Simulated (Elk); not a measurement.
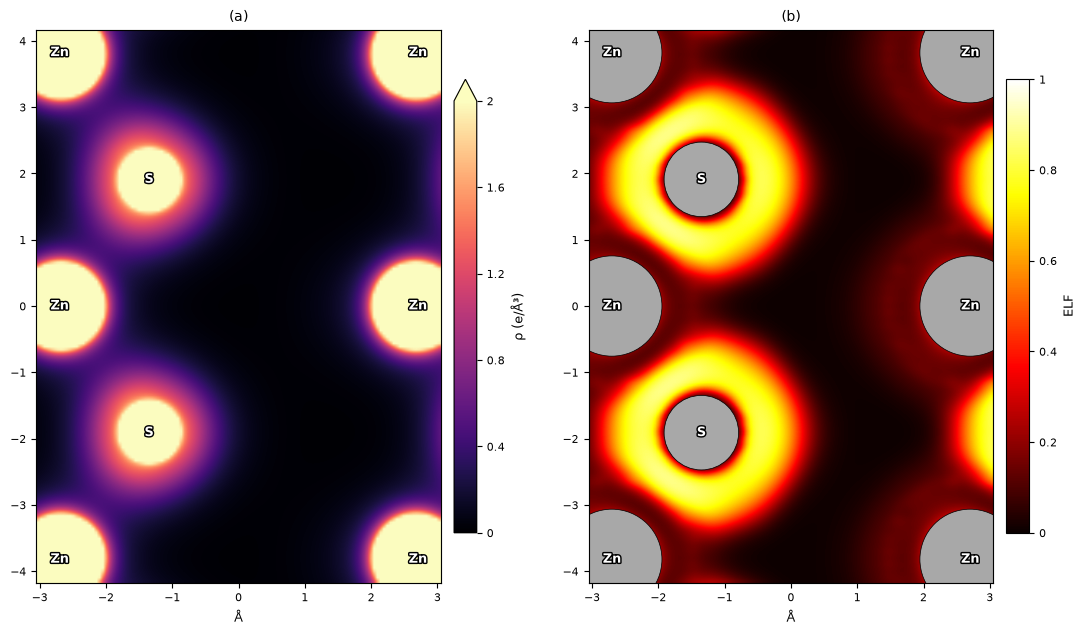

ZnS. (a) total electron density; (b) electron localisation function on the (101) plane of the conventional cell. Grey discs cover the atomic cores in the ELF map.

Space group F-43m.

Level of theory: Kohn-Sham DFT of a periodic cell, EV93, APW+lo (Elk 11.2.3 (patched build)).

The calculation treats all electrons.

```yaml
crystal:
  lattice:
    - [5.40400, 0.00000, 0.00000]
    - [0.00000, 0.00000, -5.40400]
    - [0.00000, 5.40400, 0.00000]
  atoms:
    - { symbol: Zn, position: [0.75000, 0.75000, 0.25000] }
    - { symbol: Zn, position: [0.25000, 0.75000, 0.75000] }
    - { symbol: Zn, position: [0.25000, 0.25000, 0.25000] }
    - { symbol: Zn, position: [0.75000, 0.25000, 0.75000] }
    - { symbol: S, position: [0.50000, 0.50000, 0.00000] }
    - { symbol: S, position: [0.00000, 0.50000, 0.50000] }
    - { symbol: S, position: [0.00000, 0.00000, 0.00000] }
    - { symbol: S, position: [0.50000, 0.00000, 0.50000] }
```

Q: What do the fields say about this system?

A: Atoms in the plane: Zn and S.
Zn–S (2.34 Å): the density is about 0.52 e/Å³ at the midpoint; the ELF peaks at about 0.90 in the valence shell of S, 0.9 Å from its nucleus, and drops to about 0.10 between the two atoms.
Between the atoms the lowest density in this plane is 0.01 e/Å³.

The EV93 band structure behind this (2 atoms in its input) took 13 s on 4 threads of Arm Neoverse V2. Launch command: `OMP_NUM_THREADS=4 elk`. The host was shared with other jobs.
